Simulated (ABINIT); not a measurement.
# Electron bands of WO₃

WO₃ in the cubic space group Pm3̄m, with a = 3.806 Å. These bands were taken from an LDA calculation by ABINIT (a plane-wave cutoff of 980 eV). Dots are the computed points. Zero is the top of the valence band.

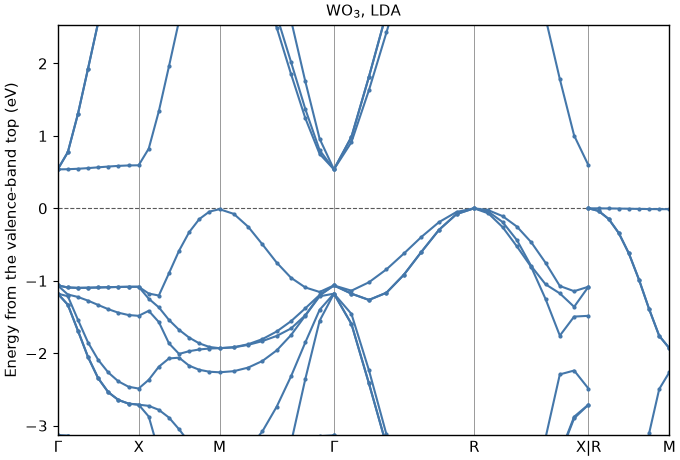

Along this path the valence-band top lies at R and the conduction-band bottom at Γ. That makes an indirect gap of 0.54 eV. Vertical transitions start at 1.60 eV, at Γ. Another maximum, at M, lies only 12 meV lower. The run leaves out spin–orbit coupling, which for W splits and shifts bands noticeably. The run says nothing on whether this crystal structure is the stable one.

Measured cost of this study's runs, whether or not they are used above (ABINIT, LDA, WO3, 4 atoms, cutoff 36 Ha), all on 4 MPI ranks of Arm Neoverse V1, shared host:

| run | k-mesh | wall time |
| --- | --- | --- |
| SCF | 6×6×6 | 20 s |
| bands | – | 22 s |

Each time is that of one step. Some steps read the files of earlier runs, which need not all be listed here.
